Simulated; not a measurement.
# CHBGe (singlet): PBE, r2SCAN, PBE0, B3LYP, wB97M-V, B2PLYP over vertical spin and charge gaps and displaced geometries, cc-pVDZ, part 2 of 3

Gaussian basis; cc-pVDZ, all electrons in the functionals, frozen cores in the correlation of double hybrids and RPA.

## Step 15: PBE0, displaced geometry v1

File in.yaml:

```yaml
crystal:
  periodic: [false, false, false]
  atoms:
    - {symbol: C, position_ang: [-0.034814, -0.611746, 1.162002]}
    - {symbol: B, position_ang: [-0.035647, 0.464198, 2.150093]}
    - {symbol: Ge, position_ang: [0.012317, 0.022349, -0.487248]}
    - {symbol: H, position_ang: [-0.090460, 0.700090, -1.793203]}
basis:
  gaussian: {orbitals: cc-pVDZ}
magnetization: {spin_polarized: true, initial_magnetization: 0}
hamiltonian: {xc: {name: PBE0}}
output: {orbitals: {seedname: orbitals}}
```

Command:

```sh
dft run in.yaml --threads 1 --pin off --events-out ev --progress --plain --max-ram 2393MiB
```

Log, cut to the lines that bear on the results:

```text
Functional definition: PBE0
  name "PBE0"
  cite "Adamo & Barone, J. Chem. Phys. 110, 6158 (1999) doi:10.1063/1.478522"
  cite "Perdew, Burke & Ernzerhof, Phys. Rev. Lett. 77, 3865 (1996) doi:10.1103/PhysRevLett.77.3865"
  parent pbe
[...]
637 factors; integrals over basis functions are off by at most 1.1e-3 eV
[...]
mean field -58230.70396587 eV, -2139.9389005570 hartree, gradient 1.2e-5 eV, S^2 0.212712; 7 other end points of the search recorded, 0 dependent functions left out
reference -58230.70398787 eV, -2139.9389013653 hartree; 22, 22 occupied and 38, 38 virtual orbitals, 637 factors
Total energy: -58230.70398787 eV, -2139.9389013653 hartree
```

Wall time 8.5 s (1 thread of Arm Neoverse V1, shared host).

From the report: ⟨S²⟩ of the determinant 0.213 (pure singlet: 0.00).

From charge 0, singlet: +0.103 eV.

The fields below are evaluated on a grid from the run's orbitals.

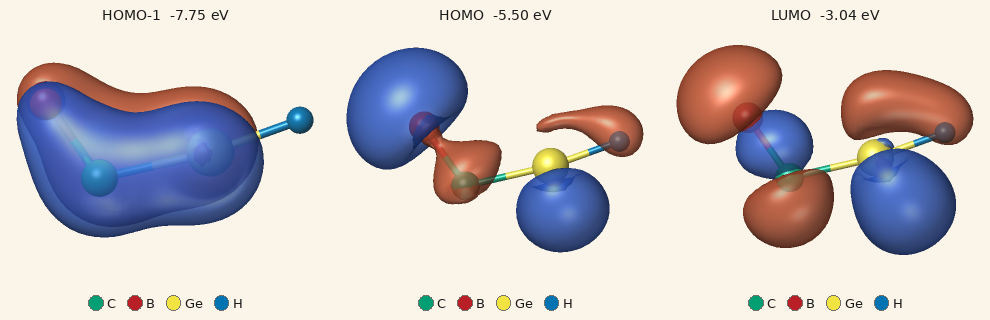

PBE0/cc-pVDZ orbitals (alpha spin) near the gap, drawn at the value that encloses 70 % of each; the two colours are the two signs.

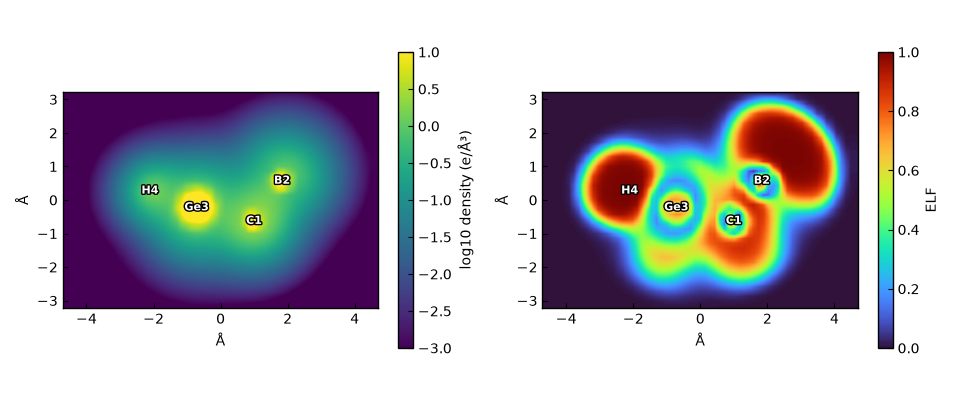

Density (left) and ELF (right) in a plane through or near 4 of the atoms.

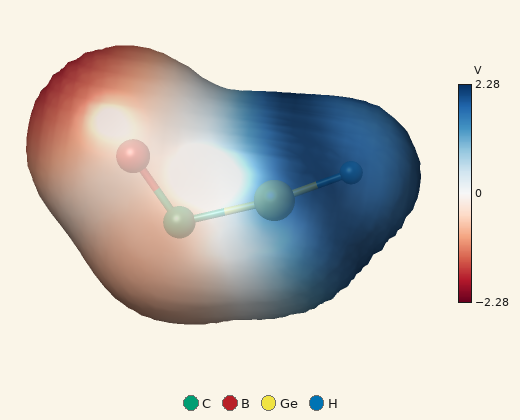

Electrostatic potential on the surface of density 0.002 e/bohr³; red is low, blue high. It runs from -1.73 V near B2 to 2.28 V near H4.

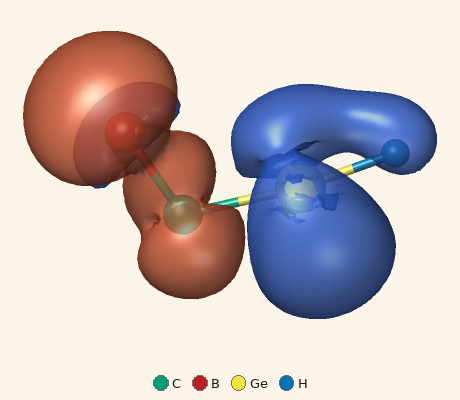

Spin density at ±0.01 e/Å³ (alpha excess blue, beta excess red).

## Step 16: PBE0, displaced geometry v2

File in.yaml:

```yaml
crystal:
  periodic: [false, false, false]
  atoms:
    - {symbol: C, position_ang: [0.084984, -0.563256, 1.115921]}
    - {symbol: B, position_ang: [-0.079890, 0.537204, 2.126759]}
    - {symbol: Ge, position_ang: [-0.003270, 0.003621, -0.476149]}
    - {symbol: H, position_ang: [0.079839, 0.688907, -1.793693]}
basis:
  gaussian: {orbitals: cc-pVDZ}
magnetization: {spin_polarized: true, initial_magnetization: 0}
hamiltonian: {xc: {name: PBE0}}
output: {orbitals: {seedname: orbitals}}
```

The command is unchanged.

Log, cut to the lines that bear on the results:

```text
Functional definition: PBE0
  name "PBE0"
  cite "Adamo & Barone, J. Chem. Phys. 110, 6158 (1999) doi:10.1063/1.478522"
  cite "Perdew, Burke & Ernzerhof, Phys. Rev. Lett. 77, 3865 (1996) doi:10.1103/PhysRevLett.77.3865"
  parent pbe
[...]
637 factors; integrals over basis functions are off by at most 1.0e-3 eV
[...]
mean field -58230.78681525 eV, -2139.9419452157 hartree, gradient 7.7e-6 eV, S^2 0.000000; 3 other end points of the search recorded, 0 dependent functions left out
reference -58230.78683682 eV, -2139.9419460083 hartree; 22, 22 occupied and 38, 38 virtual orbitals, 637 factors
Total energy: -58230.78683682 eV, -2139.9419460083 hartree
```

Run time: 6.5 s. Hardware: 1 thread of Arm Neoverse V1, shared host.

From the report: ⟨S²⟩ of the determinant 0.000 (pure singlet: 0.00).

From charge 0, singlet: +0.020 eV.

## Step 17: B3LYP, charge 0, singlet

File in.yaml:

```yaml
crystal:
  periodic: [false, false, false]
  atoms:
    - {symbol: C, position_ang: [0.000000, -0.581256, 1.120016]}
    - {symbol: B, position_ang: [0.000000, 0.510830, 2.119260]}
    - {symbol: Ge, position_ang: [0.000000, 0.009671, -0.475467]}
    - {symbol: H, position_ang: [0.000000, 0.750227, -1.811225]}
basis:
  gaussian: {orbitals: cc-pVDZ}
magnetization: {spin_polarized: true, initial_magnetization: 0}
hamiltonian: {xc: {name: B3LYP}}
```

Same command.

Log, cut to the lines that bear on the results:

```text
Functional definition: B3LYP
  name "B3LYP"
  cite "Stephens, Devlin, Chabalowski & Frisch, J. Phys. Chem. 98, 11623 (1994) doi:10.1021/j100096a001"
  cite "Becke, Phys. Rev. A 38, 3098 (1988) doi:10.1103/PhysRevA.38.3098"
  cite "Lee, Yang & Parr, Phys. Rev. B 37, 785 (1988) doi:10.1103/PhysRevB.37.785"
  cite "Vosko, Wilk & Nusair, Can. J. Phys. 58, 1200 (1980) doi:10.1139/p80-159"
[...]
637 factors; integrals over basis functions are off by at most 1.0e-3 eV
[...]
mean field -58241.68726036 eV, -2140.3425291847 hartree, gradient 3.4e-6 eV, S^2 0.000000; 3 other end points of the search recorded, 0 dependent functions left out
reference -58241.68746447 eV, -2140.3425366857 hartree; 22, 22 occupied and 38, 38 virtual orbitals, 637 factors
Total energy: -58241.68746447 eV, -2140.3425366857 hartree
```

Run time: 4.5 s. Hardware: 1 thread of Arm Neoverse V1, shared host.

From the report: ⟨S²⟩ of the determinant 0.000 (pure singlet: 0.00).

## Step 18: B3LYP, charge 0, triplet

in.yaml, as its differences from that of step 17:

```diff
@@ -9,3 +9,3 @@
   gaussian: {orbitals: cc-pVDZ}
-magnetization: {spin_polarized: true, initial_magnetization: 0}
+magnetization: {spin_polarized: true, initial_magnetization: 2}
 hamiltonian: {xc: {name: B3LYP}}
```

The command is unchanged.

Log, cut to the lines that bear on the results:

```text
Functional definition: B3LYP
  name "B3LYP"
  cite "Stephens, Devlin, Chabalowski & Frisch, J. Phys. Chem. 98, 11623 (1994) doi:10.1021/j100096a001"
  cite "Becke, Phys. Rev. A 38, 3098 (1988) doi:10.1103/PhysRevA.38.3098"
  cite "Lee, Yang & Parr, Phys. Rev. B 37, 785 (1988) doi:10.1103/PhysRevB.37.785"
  cite "Vosko, Wilk & Nusair, Can. J. Phys. 58, 1200 (1980) doi:10.1139/p80-159"
[...]
637 factors; integrals over basis functions are off by at most 1.0e-3 eV
[...]
mean field -58240.60647247 eV, -2140.3028109622 hartree, gradient 3.4e-6 eV, S^2 2.009576; 6 other end points of the search recorded, 0 dependent functions left out
reference -58240.60667779 eV, -2140.3028185076 hartree; 23, 21 occupied and 37, 39 virtual orbitals, 637 factors
Total energy: -58240.60667779 eV, -2140.3028185076 hartree
```

Run time: 12 s. Hardware: 1 thread of Arm Neoverse V1, shared host.

From the report: ⟨S²⟩ of the determinant 2.010 (pure triplet: 2.00).

From charge 0, singlet: +1.081 eV.

## Step 19: B3LYP, charge 1, doublet

in.yaml, as its differences from that of step 18:

```diff
@@ -9,3 +9,4 @@
   gaussian: {orbitals: cc-pVDZ}
-magnetization: {spin_polarized: true, initial_magnetization: 2}
+total_charge: 1
+magnetization: {spin_polarized: true, initial_magnetization: 1}
 hamiltonian: {xc: {name: B3LYP}}
```

The command is unchanged.

Log, cut to the lines that bear on the results:

```text
Functional definition: B3LYP
  name "B3LYP"
  cite "Stephens, Devlin, Chabalowski & Frisch, J. Phys. Chem. 98, 11623 (1994) doi:10.1021/j100096a001"
  cite "Becke, Phys. Rev. A 38, 3098 (1988) doi:10.1103/PhysRevA.38.3098"
  cite "Lee, Yang & Parr, Phys. Rev. B 37, 785 (1988) doi:10.1103/PhysRevB.37.785"
  cite "Vosko, Wilk & Nusair, Can. J. Phys. 58, 1200 (1980) doi:10.1139/p80-159"
[...]
637 factors; integrals over basis functions are off by at most 1.0e-3 eV
[...]
mean field -58234.01403722 eV, -2140.0605434354 hartree, gradient 7.1e-5 eV, S^2 0.760428; 0 other end points of the search recorded, 0 dependent functions left out
reference -58234.01424810 eV, -2140.0605511853 hartree; 22, 21 occupied and 38, 39 virtual orbitals, 637 factors
Total energy: -58234.01424810 eV, -2140.0605511853 hartree
```

Run time: 2.8 s. Hardware: 1 thread of Arm Neoverse V1, shared host.

From the report: ⟨S²⟩ of the determinant 0.760 (pure doublet: 0.75).

From charge 0, singlet: +7.673 eV.

## Step 20: B3LYP, displaced geometry v1

File in.yaml:

```yaml
crystal:
  periodic: [false, false, false]
  atoms:
    - {symbol: C, position_ang: [-0.034814, -0.611746, 1.162002]}
    - {symbol: B, position_ang: [-0.035647, 0.464198, 2.150093]}
    - {symbol: Ge, position_ang: [0.012317, 0.022349, -0.487248]}
    - {symbol: H, position_ang: [-0.090460, 0.700090, -1.793203]}
basis:
  gaussian: {orbitals: cc-pVDZ}
magnetization: {spin_polarized: true, initial_magnetization: 0}
hamiltonian: {xc: {name: B3LYP}}
```

Launched as before.

Log, cut to the lines that bear on the results:

```text
Functional definition: B3LYP
  name "B3LYP"
  cite "Stephens, Devlin, Chabalowski & Frisch, J. Phys. Chem. 98, 11623 (1994) doi:10.1021/j100096a001"
  cite "Becke, Phys. Rev. A 38, 3098 (1988) doi:10.1103/PhysRevA.38.3098"
  cite "Lee, Yang & Parr, Phys. Rev. B 37, 785 (1988) doi:10.1103/PhysRevB.37.785"
  cite "Vosko, Wilk & Nusair, Can. J. Phys. 58, 1200 (1980) doi:10.1139/p80-159"
[...]
637 factors; integrals over basis functions are off by at most 1.1e-3 eV
[...]
mean field -58241.59329591 eV, -2140.3390760548 hartree, gradient 6.2e-6 eV, S^2 0.053940; 7 other end points of the search recorded, 0 dependent functions left out
reference -58241.59350036 eV, -2140.3390835681 hartree; 22, 22 occupied and 38, 38 virtual orbitals, 637 factors
Total energy: -58241.59350036 eV, -2140.3390835681 hartree
```

Wall time 11 s (1 thread of Arm Neoverse V1, shared host).

From the report: ⟨S²⟩ of the determinant 0.054 (pure singlet: 0.00).

From charge 0, singlet: +0.094 eV.

## Step 21: B3LYP, displaced geometry v2

File in.yaml:

```yaml
crystal:
  periodic: [false, false, false]
  atoms:
    - {symbol: C, position_ang: [0.084984, -0.563256, 1.115921]}
    - {symbol: B, position_ang: [-0.079890, 0.537204, 2.126759]}
    - {symbol: Ge, position_ang: [-0.003270, 0.003621, -0.476149]}
    - {symbol: H, position_ang: [0.079839, 0.688907, -1.793693]}
basis:
  gaussian: {orbitals: cc-pVDZ}
magnetization: {spin_polarized: true, initial_magnetization: 0}
hamiltonian: {xc: {name: B3LYP}}
```

Launched as before.

Log, cut to the lines that bear on the results:

```text
Functional definition: B3LYP
  name "B3LYP"
  cite "Stephens, Devlin, Chabalowski & Frisch, J. Phys. Chem. 98, 11623 (1994) doi:10.1021/j100096a001"
  cite "Becke, Phys. Rev. A 38, 3098 (1988) doi:10.1103/PhysRevA.38.3098"
  cite "Lee, Yang & Parr, Phys. Rev. B 37, 785 (1988) doi:10.1103/PhysRevB.37.785"
  cite "Vosko, Wilk & Nusair, Can. J. Phys. 58, 1200 (1980) doi:10.1139/p80-159"
[...]
637 factors; integrals over basis functions are off by at most 1.0e-3 eV
[...]
mean field -58241.66069603 eV, -2140.3415529636 hartree, gradient 3.2e-6 eV, S^2 0.000000; 3 other end points of the search recorded, 0 dependent functions left out
reference -58241.66089962 eV, -2140.3415604454 hartree; 22, 22 occupied and 38, 38 virtual orbitals, 637 factors
Total energy: -58241.66089962 eV, -2140.3415604454 hartree
```

Wall time 3.9 s (1 thread of Arm Neoverse V1, shared host).

From the report: ⟨S²⟩ of the determinant 0.000 (pure singlet: 0.00).

From charge 0, singlet: +0.027 eV.

## Step 22: wB97M-V, charge 0, singlet

File in.yaml:

```yaml
crystal:
  periodic: [false, false, false]
  atoms:
    - {symbol: C, position_ang: [0.000000, -0.581256, 1.120016]}
    - {symbol: B, position_ang: [0.000000, 0.510830, 2.119260]}
    - {symbol: Ge, position_ang: [0.000000, 0.009671, -0.475467]}
    - {symbol: H, position_ang: [0.000000, 0.750227, -1.811225]}
basis:
  gaussian: {orbitals: cc-pVDZ}
magnetization: {spin_polarized: true, initial_magnetization: 0}
hamiltonian: {xc: {name: wB97M-V}}
output: {forces: true, orbitals: {seedname: orbitals}}
```

The command is unchanged.

Log, cut to the lines that bear on the results:

```text
Functional definition: wB97M-V
  name "wB97M-V"
  cite "Mardirossian & Head-Gordon, J. Chem. Phys. 144, 214110 (2016) doi:10.1063/1.4952647"
  cite "Becke, J. Chem. Phys. 107, 8554 (1997) doi:10.1063/1.475007"
  cite "Vydrov & Van Voorhis, J. Chem. Phys. 133, 244103 (2010) doi:10.1063/1.3521275"
  # Of w^i u^j: cxij and so on, Table III.
[...]
  gx(w, u) = 1 - cx + cx01*u + cx10*w
[...]
Total energy: -58236.39088793 eV, -2140.1478910878 hartree
Atom 0 at     0.000000    -0.581256     1.120016 Å, force    -0.000000    -0.599613    -0.859897 eV/Å
Atom 1 at     0.000000     0.510830     2.119260 Å, force     0.000000     0.544385     0.385948 eV/Å
Atom 2 at     0.000000     0.009671    -0.475467 Å, force    -0.000000     0.273985     0.411152 eV/Å
Atom 3 at     0.000000     0.750227    -1.811225 Å, force     0.000000    -0.218757     0.062798 eV/Å
Dipole moment:    -0.000000    -0.019008    -1.285931 e Å
```

Run time: 18 s. Hardware: 1 thread of Arm Neoverse V1, shared host.

From the report: ⟨S²⟩ of the determinant 0.000 (pure singlet: 0.00).

## Step 23: wB97M-V, charge 0, triplet

in.yaml, as its differences from that of step 22:

```diff
@@ -9,4 +9,4 @@
   gaussian: {orbitals: cc-pVDZ}
-magnetization: {spin_polarized: true, initial_magnetization: 0}
+magnetization: {spin_polarized: true, initial_magnetization: 2}
 hamiltonian: {xc: {name: wB97M-V}}
-output: {forces: true, orbitals: {seedname: orbitals}}
+output: {orbitals: {seedname: orbitals}}
```

Same command.

Log, cut to the lines that bear on the results:

```text
Functional definition: wB97M-V
  name "wB97M-V"
  cite "Mardirossian & Head-Gordon, J. Chem. Phys. 144, 214110 (2016) doi:10.1063/1.4952647"
  cite "Becke, J. Chem. Phys. 107, 8554 (1997) doi:10.1063/1.475007"
  cite "Vydrov & Van Voorhis, J. Chem. Phys. 133, 244103 (2010) doi:10.1063/1.3521275"
  # Of w^i u^j: cxij and so on, Table III.
[...]
  gx(w, u) = 1 - cx + cx01*u + cx10*w
[...]
637 factors; integrals over basis functions are off by at most 1.0e-3 eV
184 factors; integrals over basis functions are off by at most 4.9e-6 eV
[...]
mean field -58235.28922422 eV, -2140.1074056935 hartree, gradient 3.6e-6 eV, S^2 2.008414; 3 other end points of the search recorded, 0 dependent functions left out
reference -58235.28925838 eV, -2140.1074069486 hartree; 23, 21 occupied and 37, 39 virtual orbitals, 637 factors
Total energy: -58235.28925838 eV, -2140.1074069486 hartree
```

Wall time 26 s (1 thread of Arm Neoverse V1, shared host).

From the report: ⟨S²⟩ of the determinant 2.008 (pure triplet: 2.00).

From charge 0, singlet: +1.102 eV.

## Step 24: wB97M-V, charge 1, doublet

in.yaml, as its differences from that of step 23:

```diff
@@ -9,3 +9,4 @@
   gaussian: {orbitals: cc-pVDZ}
-magnetization: {spin_polarized: true, initial_magnetization: 2}
+total_charge: 1
+magnetization: {spin_polarized: true, initial_magnetization: 1}
 hamiltonian: {xc: {name: wB97M-V}}
```

The command is unchanged.

Log, cut to the lines that bear on the results:

```text
Functional definition: wB97M-V
  name "wB97M-V"
  cite "Mardirossian & Head-Gordon, J. Chem. Phys. 144, 214110 (2016) doi:10.1063/1.4952647"
  cite "Becke, J. Chem. Phys. 107, 8554 (1997) doi:10.1063/1.475007"
  cite "Vydrov & Van Voorhis, J. Chem. Phys. 133, 244103 (2010) doi:10.1063/1.3521275"
  # Of w^i u^j: cxij and so on, Table III.
[...]
  gx(w, u) = 1 - cx + cx01*u + cx10*w
[...]
637 factors; integrals over basis functions are off by at most 1.0e-3 eV
184 factors; integrals over basis functions are off by at most 4.9e-6 eV
[...]
mean field -58228.82947297 eV, -2139.8700142134 hartree, gradient 4.6e-5 eV, S^2 0.763439; 0 other end points of the search recorded, 0 dependent functions left out
reference -58228.82950883 eV, -2139.8700155314 hartree; 22, 21 occupied and 38, 39 virtual orbitals, 637 factors
Total energy: -58228.82950883 eV, -2139.8700155314 hartree
```

Run time: 13 s. Hardware: 1 thread of Arm Neoverse V1, shared host.

From the report: ⟨S²⟩ of the determinant 0.763 (pure doublet: 0.75).

From charge 0, singlet: +7.561 eV.

## Step 25: wB97M-V, displaced geometry v1

File in.yaml:

```yaml
crystal:
  periodic: [false, false, false]
  atoms:
    - {symbol: C, position_ang: [-0.034814, -0.611746, 1.162002]}
    - {symbol: B, position_ang: [-0.035647, 0.464198, 2.150093]}
    - {symbol: Ge, position_ang: [0.012317, 0.022349, -0.487248]}
    - {symbol: H, position_ang: [-0.090460, 0.700090, -1.793203]}
basis:
  gaussian: {orbitals: cc-pVDZ}
magnetization: {spin_polarized: true, initial_magnetization: 0}
hamiltonian: {xc: {name: wB97M-V}}
output: {orbitals: {seedname: orbitals}}
```

Launched as before.

Log, cut to the lines that bear on the results:

```text
Functional definition: wB97M-V
  name "wB97M-V"
  cite "Mardirossian & Head-Gordon, J. Chem. Phys. 144, 214110 (2016) doi:10.1063/1.4952647"
  cite "Becke, J. Chem. Phys. 107, 8554 (1997) doi:10.1063/1.475007"
  cite "Vydrov & Van Voorhis, J. Chem. Phys. 133, 244103 (2010) doi:10.1063/1.3521275"
  # Of w^i u^j: cxij and so on, Table III.
[...]
  gx(w, u) = 1 - cx + cx01*u + cx10*w
[...]
637 factors; integrals over basis functions are off by at most 1.1e-3 eV
185 factors; integrals over basis functions are off by at most 4.9e-6 eV
[...]
mean field -58236.25245575 eV, -2140.1428037990 hartree, gradient 7.0e-6 eV, S^2 0.000000; 3 other end points of the search recorded, 0 dependent functions left out
reference -58236.25249036 eV, -2140.1428050712 hartree; 22, 22 occupied and 38, 38 virtual orbitals, 637 factors
Total energy: -58236.25249036 eV, -2140.1428050712 hartree
```

Wall time 19 s (1 thread of Arm Neoverse V1, shared host).

From the report: ⟨S²⟩ of the determinant 0.000 (pure singlet: 0.00).

From charge 0, singlet: +0.138 eV.

## Step 26: wB97M-V, displaced geometry v2

File in.yaml:

```yaml
crystal:
  periodic: [false, false, false]
  atoms:
    - {symbol: C, position_ang: [0.084984, -0.563256, 1.115921]}
    - {symbol: B, position_ang: [-0.079890, 0.537204, 2.126759]}
    - {symbol: Ge, position_ang: [-0.003270, 0.003621, -0.476149]}
    - {symbol: H, position_ang: [0.079839, 0.688907, -1.793693]}
basis:
  gaussian: {orbitals: cc-pVDZ}
magnetization: {spin_polarized: true, initial_magnetization: 0}
hamiltonian: {xc: {name: wB97M-V}}
output: {orbitals: {seedname: orbitals}}
```

Launched as before.

Log, cut to the lines that bear on the results:

```text
Functional definition: wB97M-V
  name "wB97M-V"
  cite "Mardirossian & Head-Gordon, J. Chem. Phys. 144, 214110 (2016) doi:10.1063/1.4952647"
  cite "Becke, J. Chem. Phys. 107, 8554 (1997) doi:10.1063/1.475007"
  cite "Vydrov & Van Voorhis, J. Chem. Phys. 133, 244103 (2010) doi:10.1063/1.3521275"
  # Of w^i u^j: cxij and so on, Table III.
[...]
  gx(w, u) = 1 - cx + cx01*u + cx10*w
[...]
637 factors; integrals over basis functions are off by at most 1.0e-3 eV
184 factors; integrals over basis functions are off by at most 5.0e-6 eV
[...]
mean field -58236.39746594 eV, -2140.1481328253 hartree, gradient 8.9e-6 eV, S^2 0.000000; 2 other end points of the search recorded, 0 dependent functions left out
reference -58236.39750052 eV, -2140.1481340962 hartree; 22, 22 occupied and 38, 38 virtual orbitals, 637 factors
Total energy: -58236.39750052 eV, -2140.1481340962 hartree
```

Wall time 16 s (1 thread of Arm Neoverse V1, shared host).

From the report: ⟨S²⟩ of the determinant 0.000 (pure singlet: 0.00).

From charge 0, singlet: -0.007 eV.

## Step 27: B2PLYP, charge 0, singlet

File in.yaml:

```yaml
crystal:
  periodic: [false, false, false]
  atoms:
    - {symbol: C, position_ang: [0.000000, -0.581256, 1.120016]}
    - {symbol: B, position_ang: [0.000000, 0.510830, 2.119260]}
    - {symbol: Ge, position_ang: [0.000000, 0.009671, -0.475467]}
    - {symbol: H, position_ang: [0.000000, 0.750227, -1.811225]}
basis:
  gaussian: {orbitals: cc-pVDZ}
magnetization: {spin_polarized: true, initial_magnetization: 0}
hamiltonian: {xc: {name: B2PLYP}}
correlation: {electrons: outside_noble_gas}
```

Same command.

Log, cut to the lines that bear on the results:

```text
Functional definition: B2PLYP
  name "B2PLYP"
  cite "Grimme, J. Chem. Phys. 124, 034108 (2006) doi:10.1063/1.2148954"
  cite "Becke, Phys. Rev. A 38, 3098 (1988) doi:10.1103/PhysRevA.38.3098"
  cite "Lee, Yang & Parr, Phys. Rev. B 37, 785 (1988) doi:10.1103/PhysRevB.37.785"
[...]
637 factors; integrals over basis functions are off by at most 1.0e-3 eV
[...]
mean field -58224.21641591 eV, -2139.7004874934 hartree, gradient 3.1e-8 eV, S^2 0.009877; 11 other end points of the search recorded, 0 dependent functions left out
16 core orbitals not correlated: weight in the atoms' cores, before any rotation towards them, 0.997 or more for the frozen orbitals, at most 0.002 for the correlated occupied ones
reference -58224.21654564 eV, -2139.7004922607 hartree; 6, 6 occupied and 38, 38 virtual orbitals, 637 factors
second order -11.03749956 eV of doubles, -0.00000000 eV of singles
Total energy: -58227.19667052 eV, -2139.8100098302 hartree
```

Wall time 39 s (1 thread of Arm Neoverse V1, shared host).

From the report: ⟨S²⟩ of the determinant 0.010 (pure singlet: 0.00).

## Step 28: B2PLYP, charge 0, triplet

in.yaml, as its differences from that of step 27:

```diff
@@ -9,3 +9,3 @@
   gaussian: {orbitals: cc-pVDZ}
-magnetization: {spin_polarized: true, initial_magnetization: 0}
+magnetization: {spin_polarized: true, initial_magnetization: 2}
 hamiltonian: {xc: {name: B2PLYP}}
```

Same command.

Log, cut to the lines that bear on the results:

```text
Functional definition: B2PLYP
  name "B2PLYP"
  cite "Grimme, J. Chem. Phys. 124, 034108 (2006) doi:10.1063/1.2148954"
  cite "Becke, Phys. Rev. A 38, 3098 (1988) doi:10.1103/PhysRevA.38.3098"
  cite "Lee, Yang & Parr, Phys. Rev. B 37, 785 (1988) doi:10.1103/PhysRevB.37.785"
[...]
637 factors; integrals over basis functions are off by at most 1.0e-3 eV
[...]
mean field -58223.49245915 eV, -2139.6738825730 hartree, gradient 5.0e-6 eV, S^2 2.020548; 4 other end points of the search recorded, 0 dependent functions left out
16 core orbitals not correlated: weight in the atoms' cores, before any rotation towards them, 0.997 or more for the frozen orbitals, at most 0.002 for the correlated occupied ones
reference -58223.49258911 eV, -2139.6738873490 hartree; 7, 5 occupied and 37, 39 virtual orbitals, 637 factors
second order -9.36447745 eV of doubles, -0.00000000 eV of singles
Total energy: -58226.02099802 eV, -2139.7668046627 hartree
```

It took 7.5 s on 1 thread of Arm Neoverse V1, shared host.

From the report: ⟨S²⟩ of the determinant 2.021 (pure triplet: 2.00).

From charge 0, singlet: +1.176 eV.

[end of part 2 of 3]
